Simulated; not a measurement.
## YbCrO4: geometry relaxation (part 1 of 3)

System: YbCrO4 (12 atoms in the cell).
Method: DFT PBE+U, scalar-relativistic, plane waves, PAW, Ueff = 6 eV on Yb f; Ueff = 5 eV on Cr d; Ueff = 7 eV on O p, spin-polarised.

The structure derives from an entry of the Crystallography Open Database. It belongs to a series of runs on one base structure; here: started with a moment on Ce or Yb. Figures and captions count atoms from 1; the log counts them from 0 in places.

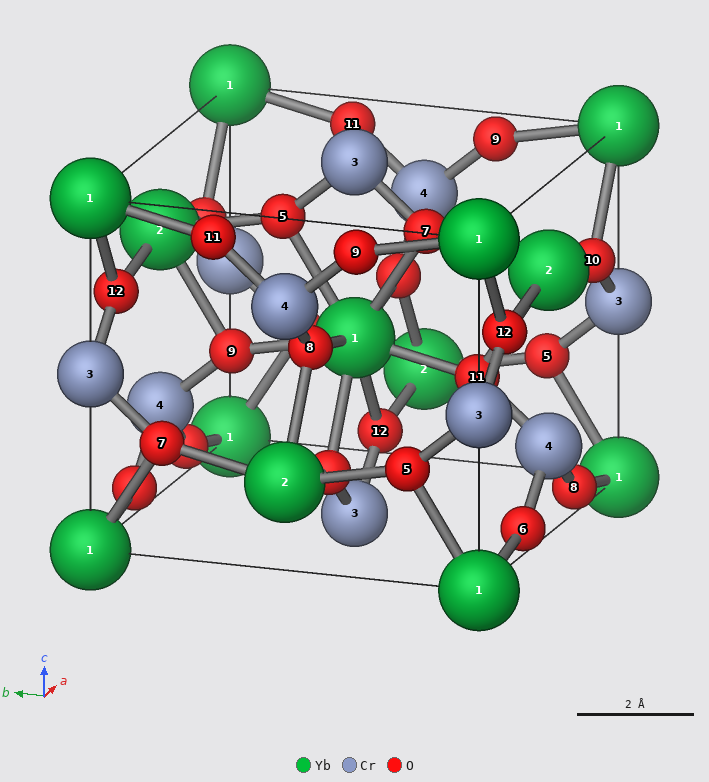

*The starting structure (ball-and-stick view of the cell 2 times as large as that of the calculation, set on its symmetry axes, seen at an oblique angle; atoms are numbered from 1 in the order of the input). An atom can appear more than once, as a periodic image.*

Key numbers

```tsv
quantity	value
outcome	converged
space group (tolerance 0.01 Å)	I4₁/amd (141)
electrons treated	124
free energy	−38856.7754 eV
Fermi energy	6.737 eV
gap on the k-point mesh	0.31 eV
net moment of the cell	0.00 μB
integrated absolute moment	7.51 μB
pressure	−0.02 GPa
final volume	161.25 Å³
largest force (length of the vector) at the end	0.003 eV/Å
final cell	a = 5.956 Å, b = 5.956 Å, c = 5.956 Å, α = 106.50°, β = 106.50°, γ = 115.60°
hardware	8 threads of Arm Neoverse V1, 24 GiB of memory available, shared host
wall time	3.4 min (CPU time 27 min)
peak memory	2.4 GiB
```

Remarks

The electronic state found may not be the lowest one. DFT+U on an f shell has many self-consistent states, and spin–orbit coupling is left out here.

The input
```yaml
crystal:
  lattice:
    - [-3.567221479, 3.567221479, 3.1751685464]
    - [3.567221479, -3.567221479, 3.1751685464]
    - [3.567221479, 3.567221479, -3.1751685464]
  atoms:
    - { symbol: Yb, position: [0.0, 0.0, 0.0], spin: -1.09 }
    - { symbol: Yb, position: [0.75, 0.25, 0.5], spin: -1.09 }
    - { symbol: Cr, position: [0.5, 0.5, 0.0], spin: 1.54 }
    - { symbol: Cr, position: [0.25, 0.75, 0.5], spin: 1.54 }
    - { symbol: O, position: [0.5081701979, 0.3240652122, 0.1841049857], spin: -0.2 }
    - { symbol: O, position: [0.0740652122, 0.3899602265, 0.3158950143], spin: -0.2 }
    - { symbol: O, position: [0.1399602265, 0.3240652122, 0.8158950143], spin: -0.2 }
    - { symbol: O, position: [0.0740652122, 0.7581701979, 0.6841049857], spin: -0.2 }
    - { symbol: O, position: [0.2418298021, 0.9259347878, 0.3158950143], spin: -0.2 }
    - { symbol: O, position: [0.6759347878, 0.4918298021, 0.8158950143], spin: -0.2 }
    - { symbol: O, position: [0.6100397735, 0.9259347878, 0.6841049857], spin: -0.2 }
    - { symbol: O, position: [0.6759347878, 0.8600397735, 0.1841049857], spin: -0.2 }
basis:
  ecutwfc: 420
kpoints:
  mp_grid: { grid: [8, 8, 8] }
hamiltonian:
  xc: pbe
  hubbard:
    sites:
      - { species: Yb, l: f, u_eff: 6.0 }
      - { species: Cr, l: d, u_eff: 5.0 }
      - { species: O, l: p, u_eff: 7.0 }
scf:
  occupations: { method: gaussian, width: 0.02 }
output:
  forces: true
  stress: true
  eigenvalues: true
  populations: true
  hubbard: { sites: [{ species: Yb, l: f }] }
magnetization:
  spin_polarized: true
relax:
  adjacent_minimum: "off"
  f_tol: 0.005
  max_steps: 80
  cell: { stress_tol: 0.05 }
```

Run as:
```bash
dft run input.yaml --threads 8 --pin off --max-ram 14336MiB --backend cpu --events-out ev --progress --plain --runs-dir out
```

Output
```
Warning: where an SCF of this run starts from atoms to list the orders of its open shells, Yb (sites 0, 1, from 0) starts with -0.44 μB on its 4f shell and -0.44 μB on its 5d shell, in the place of the -1.09 μB that the deck gives it: its open shells can hold no more by Hund's first rule. To start from spheres of the given moment, type scf.initial_density.shell_occupations: []
Yb: projections on atomic orbitals take those of the free atom [Kr 4d10] 4f14 5s2 5p6 5d0 6s2, of charge +0.00 (hamiltonian.pseudopotentials.projection_atoms); the dataset's partial waves leave at most 1.5e-4 of an orbital's norm unspanned inside its sphere
Cr: projections on atomic orbitals take those of the free atom [Ne] 3s2 3p6 3d5 4s1, of charge +0.00 (hamiltonian.pseudopotentials.projection_atoms); the dataset's partial waves leave at most 7.0e-7 of an orbital's norm unspanned inside its sphere
O: projections on atomic orbitals take those of the free atom [He] 2s2 2p4, of charge +0.00 (hamiltonian.pseudopotentials.projection_atoms); the dataset's partial waves leave at most 1.9e-8 of an orbital's norm unspanned inside its sphere
Engine: dft, aarch64-unknown-linux-gnu
Pseudopotentials: kind: paw
Pseudopotential: Yb, paw, valence charge 24, recommended cutoff 420 eV (normal), Yb.paw
Pseudopotential: Cr, paw, valence charge 14, recommended cutoff 420 eV (normal), Cr.paw
Pseudopotential: O, paw, valence charge 6, recommended cutoff 420 eV (normal), O.paw
Functional definition: PBE
  parameter kappa = 0.804
  parameter beta = 0.06672455060314922
  exchange = pbe_x(kappa = kappa, mu = beta*pi^2/3)
  correlation = pbe_c(beta = beta)
Crystal: 12 atoms, lattice volume = 161.617 Å³
Basis set: ecut = 420 eV, 3111 PW (Γ), exchange–correlation on 80×80×80 points (8 copies of the dense FFT grid, shifted against one another)
Bands: 79, of which v1, the nominal top of the filled ones, is band 62 counted from 1 (61 counted from 0)
Symmetry: 16 space group operations
Space group: I41/amd (ITA 141), of the structure as read, at distance tolerance 5.4e-5 Å
Magnetic group: BNS 141.551 (UNI 1211), of the structure as read, at distance tolerance 5.4e-5 Å
k-points: 59 of 512
Non-local potential: Yb, projectors of the file, l = 0: 3, l = 1: 2, l = 2: 2, l = 3: 3
Non-local potential: Cr, projectors of the file, l = 0: 3, l = 1: 2, l = 2: 3, l = 3: 1
Non-local potential: O, projectors of the file, l = 0: 2, l = 1: 2, l = 2: 1
PAW form: soft (Blöchl's): semilocal exchange-correlation on the pseudo side does not see the compensation charge
PAW one-centre angular grid: Yb, 590 points (default); XC on 64 Gauss nodes
PAW one-centre angular grid: Cr, 590 points (default); XC on 64 Gauss nodes
PAW one-centre angular grid: O, 110 points (default); XC on 64 Gauss nodes
Initial density: superposition of atomic densities (chi_scale 0.1, normalization cell, long waves kept (reshape's long-wave potential 0.21 eV rms))
Starting moments: Σ|m| = 6.86 μB on 12 of 12 sites
Initial wavefunctions: pseudopotential atomic-orbital guess
Functional: x = pbe(κ = 0.804, μ = 0.2195149727645171), c = pbe(β = 0.06672455060314922)
SCF iter   1: F=—  HF=-38861.174585 eV  |F-HF|=—  |Δ(HF+E_count)|=         —  Δρ=1.10e-1 (↑1.10e-1 ↓9.29e-2)  dr2=6.65e1  dr2_m=5.28e-1  M=-0.000 μB ∫|m|=5.402 μB  β_m=0.30  ethr=3.10e-3  ⟨swp⟩=6.0  Hψ=41259  notcnv=0
Mixer restart at iter 1: flushing history
preconditioner: auto → Kerker (q_TF=auto, 2.610 Å⁻¹)  [metal: Δε(μ)=0.003 eV  Ē_g=12.081 eV  σ=0.020 eV  W_gap=0.08  n_scr=46 (ndim 8)  ℏωp=29.8 eV  f_vac=0.023  D(μ)=9.03/eV (n_scr^D=78)]
spin=Collinear: Kerker preconditioning applied to the charge; magnetization (m = ρ↑ − ρ↓) channel mixes plain (no charge-response kernel on spin).
SCF iter   2: F=—  HF=-38857.222010 eV  |F-HF|=—  |Δ(HF+E_count)|=    3.95e0  Δρ=5.36e-2 (↑5.36e-2 ↓3.83e-2)  dr2=1.83e1  dr2_m=6.68e-1  M=0.000 μB ∫|m|=6.359 μB  β_m=0.37  ethr=3.10e-3  ⟨swp⟩=5.1  Hψ=23387  notcnv=0  defer=1044
SCF iter   3: F=—  HF=-38855.869560 eV  |F-HF|=—  |Δ(HF+E_count)|=    1.35e0  Δρ=4.14e-2 (↑4.14e-2 ↓3.00e-2)  dr2=1.10e1  dr2_m=3.70e-1  M=-0.000 μB ∫|m|=6.562 μB  β_m=0.41  ethr=3.10e-3  ⟨swp⟩=3.0  Hψ=16710  notcnv=0  defer=1150
SCF iter   4: F=—  HF=-38856.972546 eV  |F-HF|=—  |Δ(HF+E_count)|=    1.10e0  Δρ=2.66e-2 (↑2.66e-2 ↓1.43e-2)  dr2=3.94e0  dr2_m=2.47e-1  M=-0.000 μB ∫|m|=7.184 μB  β_m=0.60  ethr=3.10e-3  ⟨swp⟩=3.4  Hψ=19367  notcnv=0  defer=1141
SCF iter   5: F=—  HF=-38856.451995 eV  |F-HF|=—  |Δ(HF+E_count)|=   5.21e-1  Δρ=1.64e-2 (↑1.64e-2 ↓8.77e-3)  dr2=5.33e-1  dr2_m=3.95e-2  M=0.000 μB ∫|m|=7.352 μB  β_m=0.61  ethr=3.10e-3  ⟨swp⟩=3.8  Hψ=19176  notcnv=0  defer=1361
SCF iter   6: F=—  HF=-38856.871329 eV  |F-HF|=—  |Δ(HF+E_count)|=   4.19e-1  Δρ=7.68e-3 (↑7.68e-3 ↓5.11e-3)  dr2=4.34e-1  dr2_m=6.75e-3  M=0.000 μB ∫|m|=7.465 μB  β_m=0.62  ethr=4.30e-4  ⟨swp⟩=3.0  Hψ=23493  notcnv=0  defer=1526
SCF iter   7: F=—  HF=-38856.886543 eV  |F-HF|=—  |Δ(HF+E_count)|=   1.52e-2  Δρ=4.65e-3 (↑4.65e-3 ↓2.85e-3)  dr2=1.80e-1  dr2_m=7.97e-3  M=0.000 μB ∫|m|=7.417 μB  β_m=0.65  ethr=3.50e-4  ⟨swp⟩=4.0  Hψ=11977  notcnv=0  defer=1466
SCF iter   8: F=—  HF=-38856.855290 eV  |F-HF|=—  |Δ(HF+E_count)|=   3.13e-2  Δρ=1.15e-3 (↑1.15e-3 ↓9.88e-4)  dr2=1.32e-2  dr2_m=4.85e-4  M=0.000 μB ∫|m|=7.455 μB  β_m=0.82  ethr=1.45e-4  ⟨swp⟩=3.0  Hψ=17308  notcnv=0  defer=1399
SCF iter   9: F=—  HF=-38856.859185 eV  |F-HF|=—  |Δ(HF+E_count)|=   3.90e-3  Δρ=1.04e-3 (↑1.04e-3 ↓5.31e-4)  dr2=6.39e-3  dr2_m=1.76e-4  M=0.000 μB ∫|m|=7.492 μB  β_m=0.91  ethr=1.07e-5  ⟨swp⟩=2.5  Hψ=18653  notcnv=0  defer=1418
Mixer restart at iter 9: flushing history
SCF iter  10: F=—  HF=-38851.026570 eV  |F-HF|=—  |Δ(HF+E_count)|=         —  Δρ=9.31e-3 (↑9.31e-3 ↓3.63e-3)  dr2=2.80e-2  dr2_m=5.39e-2  M=0.000 μB ∫|m|=7.062 μB  β_m=1.00  ethr=5.15e-6  ⟨swp⟩=2.9  Hψ=18354  notcnv=0  defer=1418
Mixer restart at iter 10: flushing history
SCF iter  11: F=—  HF=-38856.819631 eV  |F-HF|=—  |Δ(HF+E_count)|=    5.79e0  Δρ=2.06e-3 (↑2.06e-3 ↓6.72e-4)  dr2=2.68e-3  dr2_m=1.92e-3  M=0.000 μB ∫|m|=7.093 μB  β_m=0.91  ethr=4.03e-5  ⟨swp⟩=3.6  Hψ=18582  notcnv=0  defer=1415
SCF iter  12: F=—  HF=-38856.834851 eV  |F-HF|=—  |Δ(HF+E_count)|=   1.52e-2  Δρ=1.32e-3 (↑1.32e-3 ↓1.06e-3)  dr2=4.09e-3  dr2_m=6.94e-4  M=0.000 μB ∫|m|=7.123 μB  β_m=0.96  ethr=2.16e-6  ⟨swp⟩=3.0  Hψ=21631  notcnv=0  defer=1418
SCF iter  13: F=—  HF=-38864.131905 eV  |F-HF|=—  |Δ(HF+E_count)|=         —  Δρ=4.95e-2 (↑4.95e-2 ↓1.23e-2)  dr2=9.39e-1  dr2_m=1.16e0  M=0.000 μB ∫|m|=5.815 μB  β_m=1.00  ethr=2.16e-6  ⟨swp⟩=3.0  Hψ=22171  notcnv=0  defer=1418
Mixer restart at iter 13: flushing history
SCF iter  14: F=—  HF=-38856.622529 eV  |F-HF|=—  |Δ(HF+E_count)|=    7.51e0  Δρ=4.50e-3 (↑4.50e-3 ↓2.77e-3)  dr2=3.94e-2  dr2_m=6.78e-3  M=0.000 μB ∫|m|=5.814 μB  β_m=0.96  ethr=4.03e-5  ⟨swp⟩=6.2  Hψ=25349  notcnv=0  defer=1412
SCF iter  15: F=—  HF=-38856.648269 eV  |F-HF|=—  |Δ(HF+E_count)|=   2.57e-2  Δρ=2.25e-3 (↑2.25e-3 ↓1.70e-3)  dr2=1.97e-2  dr2_m=1.23e-3  M=0.000 μB ∫|m|=5.852 μB  β_m=0.84  ethr=3.18e-5  ⟨swp⟩=4.6  Hψ=23968  notcnv=0  defer=1405
SCF iter  16: F=—  HF=-38865.498244 eV  |F-HF|=—  |Δ(HF+E_count)|=         —  Δρ=4.90e-2 (↑4.90e-2 ↓4.79e-3)  dr2=9.11e-1  dr2_m=1.00e0  M=0.000 μB ∫|m|=5.846 μB  β_m=1.00  ethr=1.59e-5  ⟨swp⟩=3.6  Hψ=22129  notcnv=0  defer=1403
Mixer restart at iter 16: flushing history
SCF iter  17: F=—  HF=-38856.739286 eV  |F-HF|=—  |Δ(HF+E_count)|=    8.76e0  Δρ=6.34e-3 (↑6.34e-3 ↓2.82e-3)  dr2=7.56e-2  dr2_m=1.17e-2  M=0.000 μB ∫|m|=6.071 μB  β_m=0.84  ethr=4.03e-5  ⟨swp⟩=5.1  Hψ=25982  notcnv=0  defer=1402
SCF iter  18: F=—  HF=-38856.824839 eV  |F-HF|=—  |Δ(HF+E_count)|=   8.56e-2  Δρ=4.72e-3 (↑4.43e-3 ↓4.72e-3)  dr2=8.78e-2  dr2_m=4.36e-3  M=0.000 μB ∫|m|=6.170 μB  β_m=0.66  ethr=4.03e-5  ⟨swp⟩=4.9  Hψ=23730  notcnv=0  defer=1413
SCF iter  19: F=—  HF=-38865.435718 eV  |F-HF|=—  |Δ(HF+E_count)|=         —  Δρ=4.90e-2 (↑4.90e-2 ↓6.04e-3)  dr2=8.97e-1  dr2_m=1.03e0  M=0.000 μB ∫|m|=5.625 μB  β_m=1.00  ethr=4.03e-5  ⟨swp⟩=4.6  Hψ=23798  notcnv=0  defer=1458
Mixer restart at iter 19: flushing history
SCF iter  20: F=—  HF=-38856.621327 eV  |F-HF|=—  |Δ(HF+E_count)|=    8.81e0  Δρ=3.96e-3 (↑3.96e-3 ↓2.50e-3)  dr2=2.96e-2  dr2_m=3.88e-3  M=0.000 μB ∫|m|=5.696 μB  β_m=0.66  ethr=4.03e-5  ⟨swp⟩=5.4  Hψ=25961  notcnv=0  defer=1465
SCF iter  21: F=—  HF=-38856.628608 eV  |F-HF|=—  |Δ(HF+E_count)|=   7.28e-3  Δρ=2.65e-3 (↑2.65e-3 ↓1.31e-3)  dr2=1.63e-2  dr2_m=1.82e-3  M=0.000 μB ∫|m|=5.747 μB  β_m=0.64  ethr=2.39e-5  ⟨swp⟩=4.2  Hψ=23157  notcnv=0  defer=1463
SCF iter  22: F=—  HF=-38856.627188 eV  |F-HF|=—  |Δ(HF+E_count)|=   1.42e-3  Δρ=1.56e-3 (↑1.56e-3 ↓1.17e-3)  dr2=6.39e-3  dr2_m=9.69e-4  M=0.000 μB ∫|m|=5.763 μB  β_m=0.68  ethr=1.32e-5  ⟨swp⟩=3.4  Hψ=21724  notcnv=0  defer=1462
SCF iter  23: F=—  HF=-38856.631273 eV  |F-HF|=—  |Δ(HF+E_count)|=   4.08e-3  Δρ=1.36e-3 (↑1.36e-3 ↓3.73e-4)  dr2=3.24e-3  dr2_m=7.25e-4  M=0.000 μB ∫|m|=5.819 μB  β_m=0.84  ethr=5.15e-6  ⟨swp⟩=2.5  Hψ=16936  notcnv=0  defer=1485
SCF iter  24: F=—  HF=-38856.636013 eV  |F-HF|=—  |Δ(HF+E_count)|=   4.74e-3  Δρ=1.26e-3 (↑1.06e-3 ↓1.26e-3)  dr2=7.52e-3  dr2_m=1.76e-4  M=0.000 μB ∫|m|=5.863 μB  β_m=0.68  ethr=2.61e-6  ⟨swp⟩=2.9  Hψ=17464  notcnv=0  defer=1485
SCF iter  25: F=—  HF=-38856.636633 eV  |F-HF|=—  |Δ(HF+E_count)|=   6.20e-4  Δρ=3.57e-4 (↑2.96e-4 ↓3.57e-4)  dr2=1.02e-4  dr2_m=1.23e-4  M=0.000 μB ∫|m|=5.927 μB  β_m=0.84  ethr=2.61e-6  ⟨swp⟩=2.5  Hψ=16843  notcnv=0  defer=1485
SCF iter  26: F=—  HF=-38856.637142 eV  |F-HF|=—  |Δ(HF+E_count)|=   5.09e-4  Δρ=1.89e-4 (↑1.39e-4 ↓1.89e-4)  dr2=5.81e-5  dr2_m=2.88e-5  M=0.000 μB ∫|m|=5.971 μB  β_m=0.92  ethr=8.21e-8  ⟨swp⟩=3.0  Hψ=20439  notcnv=0  defer=1485
SCF iter  27: F=—  HF=-38856.637226 eV  |F-HF|=—  |Δ(HF+E_count)|=   8.41e-5  Δρ=2.49e-4 (↑2.49e-4 ↓5.35e-5)  dr2=9.65e-5  dr2_m=2.68e-5  M=0.000 μB ∫|m|=5.993 μB  β_m=0.96  ethr=4.68e-8  ⟨swp⟩=2.0  Hψ=16638  notcnv=0  defer=1485
SCF iter  28: F=—  HF=-38856.637284 eV  |F-HF|=—  |Δ(HF+E_count)|=   5.77e-5  Δρ=2.14e-4 (↑2.14e-4 ↓2.76e-5)  dr2=7.80e-5  dr2_m=1.55e-5  M=0.000 μB ∫|m|=6.011 μB  β_m=0.98  ethr=4.68e-8  ⟨swp⟩=2.0  Hψ=12359  notcnv=0  defer=1485
SCF iter  29: F=—  HF=-38856.637308 eV  |F-HF|=—  |Δ(HF+E_count)|=   2.39e-5  Δρ=5.58e-5 (↑1.86e-5 ↓5.58e-5)  dr2=8.56e-6  dr2_m=9.60e-7  M=0.000 μB ∫|m|=6.032 μB  β_m=0.99  ethr=4.68e-8  ⟨swp⟩=2.0  Hψ=16642  notcnv=0  defer=1485
SCF iter  30: F=—  HF=-38866.317753 eV  |F-HF|=—  |Δ(HF+E_count)|=         —  Δρ=5.00e-2 (↑5.00e-2 ↓5.29e-3)  dr2=9.57e-1  dr2_m=1.02e0  M=-0.000 μB ∫|m|=6.449 μB  β_m=1.00  ethr=6.90e-9  ⟨swp⟩=2.0  Hψ=14894  notcnv=0  defer=1485
Mixer restart at iter 30: flushing history
SCF iter  31: F=—  HF=-38856.727212 eV  |F-HF|=—  |Δ(HF+E_count)|=    9.59e0  Δρ=6.20e-3 (↑6.20e-3 ↓2.53e-3)  dr2=6.18e-2  dr2_m=1.22e-2  M=0.000 μB ∫|m|=6.665 μB  β_m=0.99  ethr=4.03e-5  ⟨swp⟩=5.1  Hψ=24258  notcnv=0  defer=1486
SCF iter  32: F=—  HF=-38856.753686 eV  |F-HF|=—  |Δ(HF+E_count)|=   2.65e-2  Δρ=2.53e-3 (↑2.26e-3 ↓2.53e-3)  dr2=2.14e-2  dr2_m=2.42e-3  M=0.000 μB ∫|m|=6.775 μB  β_m=0.94  ethr=4.03e-5  ⟨swp⟩=3.6  Hψ=21272  notcnv=0  defer=1417
SCF iter  33: F=—  HF=-38856.761564 eV  |F-HF|=—  |Δ(HF+E_count)|=   7.88e-3  Δρ=3.92e-3 (↑3.92e-3 ↓1.31e-3)  dr2=3.27e-2  dr2_m=5.36e-3  M=0.000 μB ∫|m|=6.912 μB  β_m=0.78  ethr=1.73e-5  ⟨swp⟩=3.4  Hψ=22030  notcnv=0  defer=1416
SCF iter  34: F=—  HF=-38856.753815 eV  |F-HF|=—  |Δ(HF+E_count)|=   7.75e-3  Δρ=1.57e-3 (↑1.20e-3 ↓1.57e-3)  dr2=3.14e-3  dr2_m=1.98e-3  M=0.000 μB ∫|m|=6.981 μB  β_m=0.89  ethr=1.73e-5  ⟨swp⟩=3.0  Hψ=18863  notcnv=0  defer=1412
SCF iter  35: F=—  HF=-38856.761585 eV  |F-HF|=—  |Δ(HF+E_count)|=   7.77e-3  Δρ=2.73e-3 (↑2.73e-3 ↓3.49e-4)  dr2=1.22e-2  dr2_m=2.91e-3  M=0.000 μB ∫|m|=7.101 μB  β_m=0.16  ethr=2.53e-6  ⟨swp⟩=2.4  Hψ=17409  notcnv=0  defer=1412  recentre
SCF iter  36: F=—  HF=-38856.758448 eV  |F-HF|=—  |Δ(HF+E_count)|=   3.14e-3  Δρ=1.31e-3 (↑1.31e-3 ↓1.07e-3)  dr2=1.15e-3  dr2_m=1.78e-3  M=0.000 μB ∫|m|=7.059 μB  β_m=0.29  ethr=2.53e-6  ⟨swp⟩=2.3  Hψ=16879  notcnv=0  defer=1412
SCF iter  37: F=—  HF=-38856.768457 eV  |F-HF|=—  |Δ(HF+E_count)|=   1.00e-2  Δρ=9.71e-4 (↑9.71e-4 ↓6.07e-4)  dr2=4.03e-4  dr2_m=8.29e-4  M=0.000 μB ∫|m|=7.244 μB  β_m=0.62  ethr=9.29e-7  ⟨swp⟩=2.0  Hψ=17239  notcnv=0  defer=1412
SCF iter  38: F=—  HF=-38856.774722 eV  |F-HF|=—  |Δ(HF+E_count)|=   6.26e-3  Δρ=1.95e-4 (↑1.95e-4 ↓1.40e-4)  dr2=1.59e-4  dr2_m=1.23e-5  M=0.000 μB ∫|m|=7.542 μB  β_m=0.81  ethr=3.25e-7  ⟨swp⟩=3.0  Hψ=23932  notcnv=0  defer=1417
SCF iter  39: F=—  HF=-38856.774842 eV  |F-HF|=—  |Δ(HF+E_count)|=   1.21e-4  Δρ=1.91e-4 (↑1.91e-4 ↓1.54e-4)  dr2=2.07e-4  dr2_m=1.59e-6  M=0.000 μB ∫|m|=7.504 μB  β_m=0.90  ethr=1.29e-7  ⟨swp⟩=2.0  Hψ=16787  notcnv=0  defer=1413
```
